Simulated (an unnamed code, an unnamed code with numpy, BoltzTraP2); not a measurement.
# BAs: polar coupling, polarons and model mobilities

Aim: how strongly do carriers in BAs couple to the lattice, and what mobility can be expected?

Main program and level: unnamed code; DFT LDA, scalar-relativistic, plane waves, PAW.

**Measured values to reproduce.**

For BAs, zinc blende (CVT-grown opaque bulk crystals, 300 K), “Optical properties of cubic boron arsenide” (2019, arxiv:1911.04914) gives, by spectroscopic ellipsometry: band gap (direct gap from square of absorption coefficient, average of two …) about 4.12 eV [Extrapolated from square of absorption coefficient from ellipsometry; average of two …].

## Step 1: Starting point

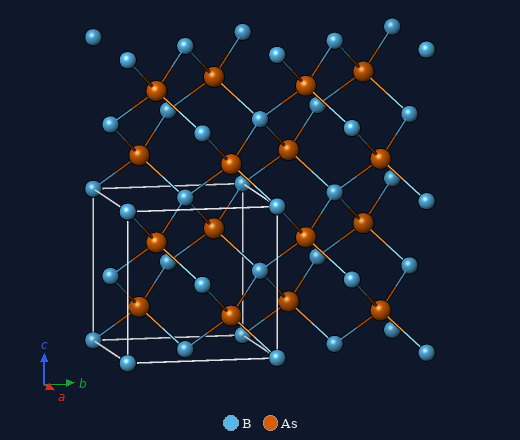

The cell as given, slightly off an axis (boron blue, arsenic orange). 1×2×2 cells are drawn. This picture shows the conventional cell, with its axes. Bonds to atoms that aren't drawn are left out. Some periodic images of atoms are drawn too.

## Step 2: The cell as tabulated

The cell keeps its given size, so that the results do not carry the functional's error in volume. Symmetry or small forces leave the ions in place.

The input, input.yaml:

```yaml
crystal:
  lattice:
    - [0.0, 2.3885, 2.3885]
    - [2.3885, 0.0, 2.3885]
    - [2.3885, 2.3885, 0.0]
  atoms:
    - { symbol: B, position: [0.0, 0.0, 0.0] }
    - { symbol: As, position: [0.75, 0.75, 0.75] }
kpoints:
  mp_grid: { grid: [10, 10, 10] }
hamiltonian:
  xc: lda
scf:
  occupations: { method: gaussian, width: 0.02 }
output:
  forces: true
  stress: true
  eigenvalues: true
  populations: true
```

The run is started by

```sh
$ dft run input.yaml --threads 4 --pin off --max-ram 9216MiB --backend cpu --events-out ev --progress --plain --runs-dir out
```

Numbers of over 12 decimals in the logs are rounded to 6 here.

Output:

```text
Engine: dft, x86_64-unknown-linux-gnu
Pseudopotentials: kind: paw
Pseudopotential: B, paw, valence charge 3, recommended cutoff 420 eV (normal), B.paw
Pseudopotential: As, paw, valence charge 15, recommended cutoff 420 eV (normal), As.paw
Functional definition: SPW92
  exchange = slater_x
  correlation = pw_c
Crystal: 2 atoms, lattice volume = 27.252 Å³
Basis set: ecut = 420 eV, 531 PW (Γ)
[...]
k-point 1: bands = [... 5 lower, -4.3873, 9.4512, 10.5398, 10.5398, 14.2244, 14.4895, 14.4895, 16.3644]
  k-point 2: bands = [... 5 lower, -3.9050, 7.0942, 9.9673, 9.9673, 14.0121, 15.2045, 15.2045, 17.9550]
  k-point 46: bands = [... 5 lower, -0.2925, 2.8551, 5.4769, 5.7304, 15.3352, 15.6152, 18.6440, 18.6775]
--- Löwdin populations: 2 sites ---
  site symbol       q [e]
     0      B      3.5644
     1     As     14.3988
  spilling = 0.002042 (of n_electrons = 18.000000)
[key lines of the parts left out:]
SCF converged after 6 iterations
Free energy (F): -4923.519197 eV
Fermi energy:    11.405163 eV
P = ⅓ Tr σ = -3.9275 GPa (-39.275 kbar)
```

Elapsed: 0.55 s, on 4 threads of Intel Xeon Platinum 8488C (Sapphire Rapids), shared host; peak memory 0.37 GiB; 1.6 s of CPU time.

Numbers from this step:

* free energy: -4923.5192 eV
* pressure: -3.928 GPa
* energy per atom: -2461.7596 eV
* volume per atom: 13.63 Å³
* VBM k: 0, 0, 0
* CBM k: 0, 0.4, 0.4
* gap on the ground-state mesh: 1.129 eV
* direct gap on the ground-state mesh: 3.253 eV

At this level the gap is 1.13 eV on the k-mesh of the self-consistent run, which can miss the band edges.

## Step 3: Curvature at the band edges

The curvature is taken from levels at small steps around each extremum, in 13 directions and at two step lengths.

input.yaml, the sections that differ from step 2:

```yaml
scf:
  occupations: { method: gaussian, width: 0.01 }
  n_extra_bands: 8
output:
  eigenvalues: true
  eigenstates:
    kpoints:
      - [0.0, 0.400286844, 0.400286844]
      - [0.0, 0.403327977, 0.403327977]
      - [0.003041133, 0.400286844, 0.403327977]
      - [0.003041133, 0.403327977, 0.400286844]
      - [0.002150406, 0.40243725, 0.404587655]
      - [-0.002150406, 0.40243725, 0.400286844]
      - [0.002150406, 0.404587655, 0.40243725]
      - [-0.002150406, 0.400286844, 0.40243725]
      [... 98 more points cut here ...]
checkpoint:
  read: start.run
  write: ck
  compress: false
  write_wavefunctions: false
  write_every: 100000
# crystal, kpoints, hamiltonian: as in step 2
```

Output:

```text
[...]
Crystal: 2 atoms, lattice volume = 27.252 Å³
Basis set: ecut = 420 eV, 531 PW (Γ)
Bands: 17, of which v1, the nominal top of the filled ones, is band 9 counted from 1 (8 counted from 0)
Symmetry: 24 space group operations
[...]
k-points: 47 of 1000 (time reversal used)
[...]
--- Band table (eV; the first three rows and the last of 47) ---
  k-point 0: bands = [... 5 lower, -4.5508, 10.8406, 10.8406, 10.8406, 14.0938, 14.0938, 14.0938, 15.4874, ... 4 higher]
  k-point 1: bands = [... 5 lower, -4.3873, 9.4512, 10.5398, 10.5398, 14.2244, 14.4895, 14.4895, 16.3644, ... 4 higher]
  k-point 2: bands = [... 5 lower, -3.9050, 7.0942, 9.9673, 9.9673, 14.0121, 15.2045, 15.2045, 17.9550, ... 4 higher]
  k-point 46: bands = [... 5 lower, -0.2925, 2.8551, 5.4768, 5.7304, 15.3352, 15.6152, 18.6440, 18.6775, ... 4 higher]
[key lines of the parts left out:]
SCF converged after 2 iterations
Free energy (F): -4923.519197 eV
Fermi energy:    11.405250 eV
```

Run time: 0.89 s. Hardware: 4 threads; peak memory 0.35 GiB.

Numbers from this step:

```yaml
gap: 1.129 eV
least_direct_gap_at_the_extrema: 3.253 eV
```

Principal masses from central differences at 0.008 and 0.03 1/Å; none where several bands meet, where no mass tensor could be fitted or where the gap at the point is too small for a parabola. Band extrema:

| band | point | k1 | k2 | k3 | valleys in the zone | degeneracy | E - E_VBM (eV) | direct gap there (eV) | m1 (m_e) | m2 (m_e) | m3 (m_e) | DOS mass of one valley (m_e) | conductivity mass (m_e) | non-parabolicity (1/eV) |
| --- | --- | --- | --- | --- | --- | --- | --- | --- | --- | --- | --- | --- | --- | --- |
| conduction | Γ-X 0.80 | 0 | 0.4003 | 0.4003 | 6 | 1 | 1.129 | 4.974 | 0.214 | 0.214 | 1.11 | 0.371 | 0.293 | - |
| valence | Γ | 0 | 0 | 0 | 1 | 3 | 0 | 3.253 | - | - | - | - | - | - |

The refined gap is 1.129 eV, within a few meV of the value on the ground-state mesh. The valence top is threefold here, which spin–orbit coupling would split.

## Step 4: Deformation potentials

Levels of different cells share no zero. Differences between bands need none; single edges are taken against the potential at the nuclei and a deep semicore band.

This step: DFT LDA, scalar-relativistic, plane waves, PAW (unnamed code with numpy post-processing).

This step gave:

```
bulk modulus                            : 131 GPa
conduction volume potential             : -0.461 eV, from the deepest semicore band
valence volume potential                : -1.328 eV, from the deepest semicore band
C11                                     : 269.7 GPa
C12                                     : 61.4 GPa
C44                                     : 147.6 GPa
shear deformation potential b           : -3.225 eV (Bir-Pikus, valence band at Γ)
shear deformation potential d           : -4.333 eV (Bir-Pikus, valence band at Γ)
Ξu of the Δ valleys                     : 12.98 eV, Herring-Vogt Xi_u of that conduction valley
effective acoustic potentials           : 8.23, 6.93 eV, electrons and holes, as the scattering model takes them: the volume part, with a shear part where a uniaxial potential or b and d were obtained; below cubic symmetry the r.m.s. over the strain directions that were run, each counted once
volume deformation potential of the gap : 0.866 eV, dE_gap/dlnV
pressure coefficient of the gap         : -6.6 meV/GPa
```

Central differences at +-0.005; hydro per unit volume strain; trig: xy = yz = xz; mean over a degenerate set; potential at the nuclei: smooth potential under a Gaussian of 0.2 Å, mean over atoms; neither reference gives absolute potentials. Deformation, by row:

| strain | band | point | kx (Å⁻¹) | ky (Å⁻¹) | kz (Å⁻¹) | dE/d(strain), from the electrostatic potential at the nuclei (eV) | the same from the deepest semicore band (eV) | lowest branch less the mean (eV) | highest branch less the mean (eV) |
| --- | --- | --- | --- | --- | --- | --- | --- | --- | --- |
| hydro | conduction | Γ-X 0.80 | 1.053 | 0 | 0 | 1.558 | -0.461 | - | - |
| hydro | valence | Γ | 0 | 0 | 0 | 0.691 | -1.328 | 0 | 0 |
| zz | conduction | Γ-X 0.80 | 1.053 | 0 | 0 | -2.772 | -4.779 | - | - |
| zz | conduction | Γ-X 0.80 | 0 | 0 | 1.053 | 10.21 | 8.204 | - | - |
| zz | valence | Γ | 0 | 0 | 0 | 0.689 | -1.318 | -6.45 | 3.225 |
| trig | conduction | Γ-X 0.80 | 1.053 | 0 | 0 | 0.053 | 0.048 | - | - |
| trig | valence | Γ | 0 | 0 | 0 | 0.007 | 0.002 | -15.01 | 7.505 |

One per cent more volume, by uniform scaling, moves the gap of 1.13 eV by +9 meV.

## Step 5: Linear response at Γ

Polar scattering is set by the two dielectric constants and the longitudinal optical modes, which linear response at the zone centre gives.

This step: DFT LDA, scalar-relativistic, plane waves, PAW (unnamed code).

input.yaml, the sections that differ from step 3:

```yaml
scf:
  occupations: { method: fixed }
output:
  eigenvalues: true
phonons:
  method: dfpt
  dielectric: true
  rigid_motions: translations
# crystal, kpoints, hamiltonian: as in step 3
# checkpoint: removed
```

Output:

```text
[...]
Crystal: 2 atoms, lattice volume = 27.252 Å³
Basis set: ecut = 420 eV, 531 PW (Γ), exchange–correlation on 48×48×48 points (8 copies of the dense FFT grid, shifted against one another)
Bands: 13, of which v1, the nominal top of the filled ones, is band 9 counted from 1 (8 counted from 0)
[... 1 set-up line as in the run before ...]
k-points: 171 of 1000 (irreducible under 4 space group operations, time reversal used)
[...]
optical modes at Γ + LO–TO along q̂ = [1.0000, 0.0000, 0.0000]:
      ω (cm⁻¹)  modes    IR ((D/Å)²/amu)
[...]
optical modes at Γ + LO–TO along q̂ = [0.0000, 1.0000, 0.0000]:
      ω (cm⁻¹)  modes    IR ((D/Å)²/amu)
        680.20      2             1.0253
        683.21      1             0.5126
  optical modes at Γ + LO–TO along q̂ = [0.0000, 0.0000, 1.0000]:
      ω (cm⁻¹)  modes    IR ((D/Å)²/amu)
        680.20      2             1.0253
        683.21      1             0.5126
[key lines of the parts left out:]
SCF converged after 7 iterations
Free energy (F): -4923.519197 eV
Fermi energy:    10.840593 eV
```

Wall time 10 s (4 threads); peak memory 0.59 GiB; 36 s of CPU time.

Numbers from this step:

```
Γ frequencies : 0, 0, 0, 680.2, 680.2, 680.2 cm⁻¹ (negative: imaginary), no LO-TO term
point group   : -43m
```

ε∞:

```
9.77 0.00 0.00
0.00 9.77 0.00
0.00 0.00 9.77
```

ε₀ (ions relaxed, fixed cell):

```
9.86 0.00 0.00
0.00 9.86 0.00
0.00 0.00 9.86
```

Born charge (rows field, columns displacement) (e), principal values of the symmetric part by kind of site:

| atom | atoms with these values | low | middle | high | mean |
| --- | --- | --- | --- | --- | --- |
| B1 | 1 | -0.4582 | -0.4582 | -0.4582 | -0.4582 |
| As2 | 1 | 0.4582 | 0.4582 | 0.4582 | 0.4582 |

In full for As2:

```
0.4582 0.0000 0.0000
0.0000 0.4582 0.0000
0.0000 0.0000 0.4582
```

Transverse modes. Lines of the infrared spectrum (strongest = 100):

| position (cm⁻¹) | label | IR intensity ((D/A)^2/amu), degenerate modes summed, relative |
| --- | --- | --- |
| 680 | T2 | 100 |

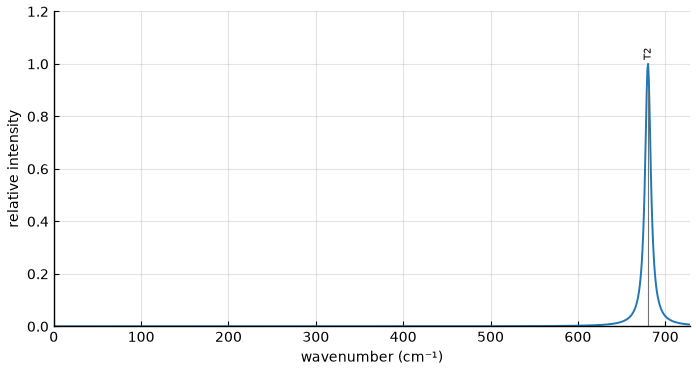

The infrared spectrum, broadened with Lorentzians of width 8 cm⁻¹; bars mark the lines.

No LO-TO term; unit eigenvectors of the mass-weighted matrix. The modes at Γ (shares of kinetic energy by element, %):

| mode | frequency (cm⁻¹) | symmetry | B % | As % |
| --- | --- | --- | --- | --- |
| 1 | 0.0 | T2 | 13 | 87 |
| 2 | 0.0 | T2 | 13 | 87 |
| 3 | 0.0 | T2 | 13 | 87 |
| 4 | 680.2 | T2 | 87 | 13 |
| 5 | 680.2 | T2 | 87 | 13 |
| 6 | 680.2 | T2 | 87 | 13 |

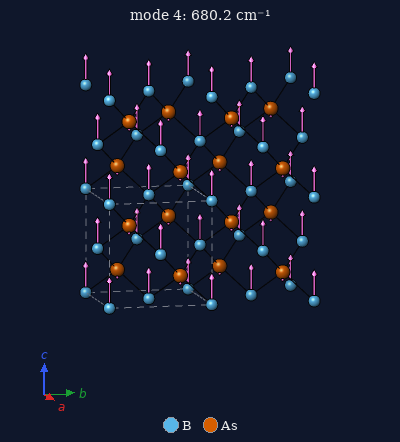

Displacement patterns of mode 4 at Γ; arrows are exaggerated. Bonds to atoms that aren't drawn are left out. 1×2×2 conventional cells are drawn. Some periodic images of atoms are drawn too.

The ions add only 0.09 to the dielectric constant, as the Born charges are small.

## Step 6: Polaron and mobility models

The masses and dielectric data now enter closed formulas: Feynman's polaron for polar coupling, and, with the potentials and the stiffness, relaxation times for acoustic, polar and impurity scattering.

This step: DFT LDA, scalar-relativistic, plane waves, PAW (unnamed code with numpy post-processing).

Numbers from this step:

| Quantity | Value |
| --- | --- |
| electron hydrogenic level | 41 meV, effective-mass donor or acceptor, conductivity mass and static constant |
| electron bohr radius | 17.8 Å |
| hole hydrogenic level | 39 meV, effective-mass donor or acceptor, conductivity mass and static constant |
| hole bohr radius | 18.7 Å |
| Fröhlich estimate of the gap shift | -1.2 meV, zero-point, weak-coupling estimate |
| Wannier exciton binding | 20.3, 20 meV, with eps_inf and with eps_static |

Parabolic valleys; elastic rates added, polar scattering with in-scattering (Rode's ladder). Electrons at 300 K, model:

| n = N_ionised (cm^-3) | mobility (cm²/Vs) | \|S\| (uV/K) | conductivity (S/cm) | power factor (uW/cm K²) |
| --- | --- | --- | --- | --- |
| 1.00e15 | 3650 | 1075 | 0.584 | 0.674 |
| 1.00e16 | 3000 | 893 | 4.8 | 3.83 |
| 1.00e17 | 1790 | 727 | 28.7 | 15.2 |
| 1.00e18 | 740 | 565 | 119 | 37.8 |
| 1.00e19 | 340 | 363 | 545 | 71.7 |
| 1.00e20 | 251 | 149 | 4030 | 89.5 |

Parabolic valleys; elastic rates added, polar scattering with in-scattering (Rode's ladder). Holes at 300 K, model:

| n = N_ionised (cm^-3) | mobility (cm²/Vs) | \|S\| (uV/K) | conductivity (S/cm) | power factor (uW/cm K²) |
| --- | --- | --- | --- | --- |
| 1.00e15 | 4710 | 1024 | 0.755 | 0.792 |
| 1.00e16 | 3780 | 844 | 6.05 | 4.31 |
| 1.00e17 | 2140 | 680 | 34.3 | 15.8 |
| 1.00e18 | 830 | 518 | 133 | 35.7 |
| 1.00e19 | 350 | 320 | 562 | 57.3 |
| 1.00e20 | 195 | 124 | 3120 | 48.3 |

Isotropic Froehlich model, one effective LO mode; binding, v, w, mass and radius near 0 K, while the mobility takes v and w at 300 K. Polarons, by row:

| carrier | Froehlich alpha | alpha hw (meV) | Feynman binding energy (meV) | v | w | model mass v²/w² (band masses) | radius (Å) | Hellwarth mobility at 300 K (cm²/Vs) |
| --- | --- | --- | --- | --- | --- | --- | --- | --- |
| electron | 0.00695 | 0.589 | 0.591 | 2.95 | 2.95 | 1 | 341 | 32600 |
| hole | 0.00721 | 0.61 | 0.613 | 2.95 | 2.95 | 1 | 323 | 33100 |

300 K, model. The mobility by carriers; values in cm²/Vs:

| carriers (cm^-3) | electron, mobility | hole, mobility |
| --- | --- | --- |
| 1.0e15 | 3650 | 4710 |
| 1.0e16 | 3000 | 3780 |
| 1.0e17 | 1790 | 2140 |
| 1.0e18 | 740 | 830 |
| 1.0e19 | 340 | 350 |
| 1.0e20 | 251 | 195 |

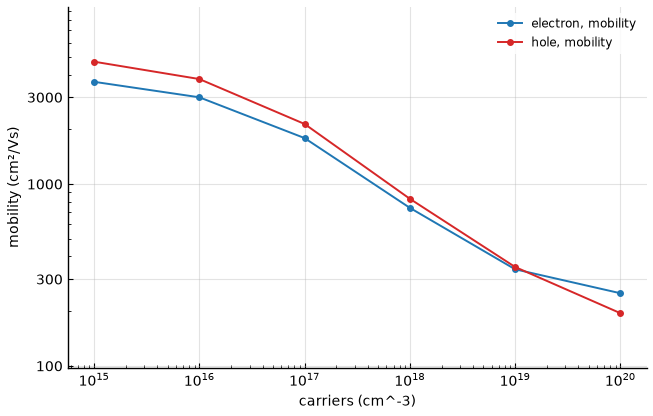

Mobility, plotted against carriers.

Models at n = N_ionised = 1e16 cm^-3; no intervalley or optical deformation scattering. Electron mobility against temperature; values in cm²/Vs:

| temperature (K) | Hellwarth polaron | acoustic | polar optical | impurity | total |
| --- | --- | --- | --- | --- | --- |
| 100 | 8.9e6 | 21600 | 7.1e7 | 12600 | 6050 |
| 150 | 4.9e5 | 11700 | 2.8e6 | 20100 | 5420 |
| 200 | 1.2e5 | 7620 | 5.3e5 | 28200 | 4490 |
| 300 | 32600 | 4150 | 91200 | 46200 | 3000 |
| 400 | 17400 | 2690 | 35200 | 66000 | 2110 |
| 500 | 12000 | 1930 | 19400 | 87400 | 1570 |
| 700 | 7790 | 1160 | 9840 | 1.3e5 | 983 |

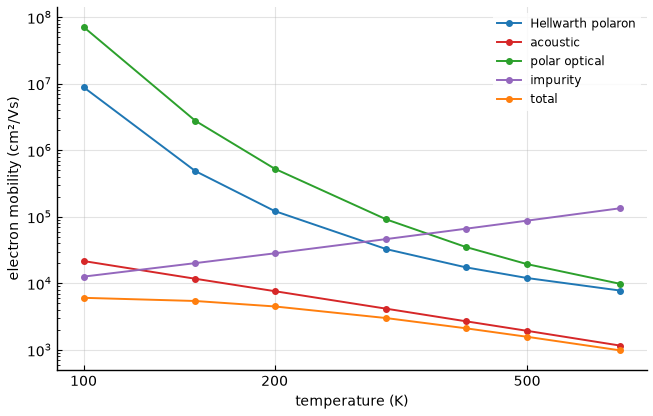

Electron mobility against temperature.

Models at n = N_ionised = 1e16 cm^-3; no intervalley or optical deformation scattering. The hole mobility by temperature; values in cm²/Vs:

| temperature (K) | Hellwarth polaron | acoustic | polar optical | impurity | total |
| --- | --- | --- | --- | --- | --- |
| 100 | 9.0e6 | 28600 | 7.2e7 | 13600 | 7090 |
| 150 | 4.9e5 | 15600 | 2.8e6 | 21600 | 6590 |
| 200 | 1.2e5 | 10100 | 5.4e5 | 30400 | 5560 |
| 300 | 33100 | 5510 | 92300 | 49800 | 3780 |
| 400 | 17600 | 3580 | 35700 | 71300 | 2670 |
| 500 | 12200 | 2560 | 19700 | 94400 | 1990 |
| 700 | 7910 | 1550 | 9960 | 1.4e5 | 1250 |

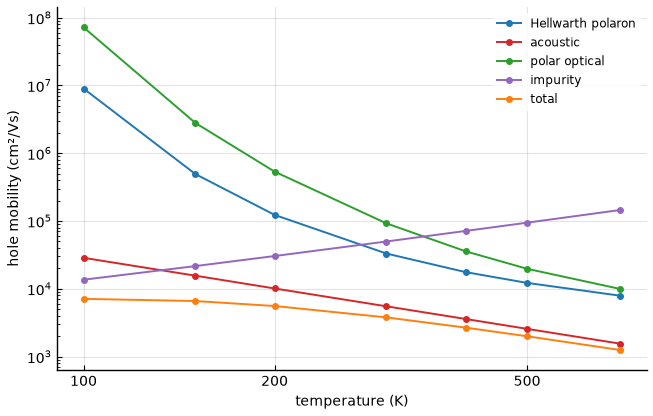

Hole mobility, plotted against temperature.

Formulas: α = (e²/4πε₀ħ)(1/ε∞ − 1/ε₀)√(m/2ħω) with the density-of-states mass of one valley; Feynman's variational v and w at temperature (Ōsaka), with Hellwarth's mobility on the conductivity mass; acoustic rate ∝ D² kT g(E)/C; Brooks–Herring impurities; elastic rates added at each energy, and the polar term solved with its in-scattering on Rode's ladder of energies E ± ħω; hydrogenic level 13.6 eV · m/ε₀² on the conductivity mass. The relaxation-time rows were computed again from the same inputs, since a first pass had left out the in-scattering and read low.

The models took:

| Property | Result |
| --- | --- |
| masses from | DFT LDA, scalar-relativistic, plane waves, PAW  |
| coupling from | DFT LDA, scalar-relativistic, plane waves, PAW  |
| ε∞ | 9.773  |
| ε static | 9.86  |
| LO energy | 84.71 meV, effective (Hellwarth-Biaggio B) |
| longitudinal modulus | 304.5 GPa |
| potential reference | deepest semicore band  |
| electron DOS mass | 0.371 m_e, one valley and band |
| electron conductivity mass | 0.293 m_e |
| electron valleys or bands | 6  |
| electron deformation potential | 8.23 eV (0.5 at least) |
| hole DOS mass | 0.399 m_e, one valley and band |
| hole conductivity mass | 0.279 m_e |
| hole valleys or bands | 3  |
| hole deformation potential | 6.93 eV (0.5 at least) |

## Step 7: Summary of results

| Item | Value |
| --- | --- |
| electron polaron | α = 0.00695, binding 0.591 meV, Hellwarth mobility (polar modes) 32600 cm²/Vs at 300 K |
| hole polaron | α = 0.00721, binding 0.613 meV, Hellwarth mobility (polar modes) 33100 cm²/Vs at 300 K |
| electron mobility, model, 300 K, 1e17 cm⁻³ | 1790 cm²/Vs |
| hole mobility, model, 300 K, 1e17 cm⁻³ | 2140 cm²/Vs |
| electron hydrogenic level | 41 meV, effective-mass donor or acceptor, conductivity mass and static constant |
| electron bohr radius | 17.8 Å |
| hole hydrogenic level | 39 meV, effective-mass donor or acceptor, conductivity mass and static constant |
| hole bohr radius | 18.7 Å |
| Fröhlich estimate of the gap shift | -1.2 meV, zero-point, weak-coupling estimate |
| Wannier exciton binding | 20.3, 20 meV, with eps_inf and with eps_static |

What this shows: The relaxation-time mobilities include in-scattering, computed again from the inputs after a first pass without it. Both carriers couple weakly to the polar modes (α under 1), and a band picture holds. Two models stand side by side: the polaron model dresses the carrier and counts polar modes alone, while the relaxation-time model keeps the bare mass and adds acoustic and impurity scattering, so their mobilities need not agree. Hellwarth's formula also reads low where kT is well under the phonon energy, by about 3kT/2ħω. For electrons at 300 K and 1e16 cm⁻³ the acoustic scattering limits the model's mobility. For holes at 300 K and 1e16 cm⁻³ the acoustic scattering limits the model's mobility. These are closed-form models on parabolic, isotropic bands, good for trends. They leave out intervalley, optical deformation and piezoelectric scattering, so where polar coupling is weak the mobilities can be several times too high, for holes up to ten times. Semilocal functionals usually give gaps that are too small, and light masses that are too light along with them. Spin–orbit coupling is left out, which can shift and split bands of the heavier elements. The cell is held at the given size, where this functional leaves a pressure of -3.9 GPa; gaps, masses and elastic constants belong to that cell.

Computed beside measured:

| quantity | measured | LDA |
| --- | --- | --- |
| band gap (direct gap) (eV) | 4.12 | 3.25 (-0.87 eV) |

Measured values from arxiv:1911.04914 (2019).

Verdict: The band gap is off by -0.87 eV: a clear miss. Local and semilocal functionals usually give gaps below the measured ones. An optical gap can lie under the band gap by the exciton's binding. Zero-point and thermal motion shift the measured gap.

[Launcher and loader lines and one remark on files are left out of these logs.]

[Logs are printed without paths, hosts, clocks, repeated set-up lines and the standing remarks that a program may print on its own settings, such as how far it seeks lower states.]

[Hosts, paths, dates, database ids (printed as entryN), source tags and the programs' standing remarks are cut or masked in the printed files.]
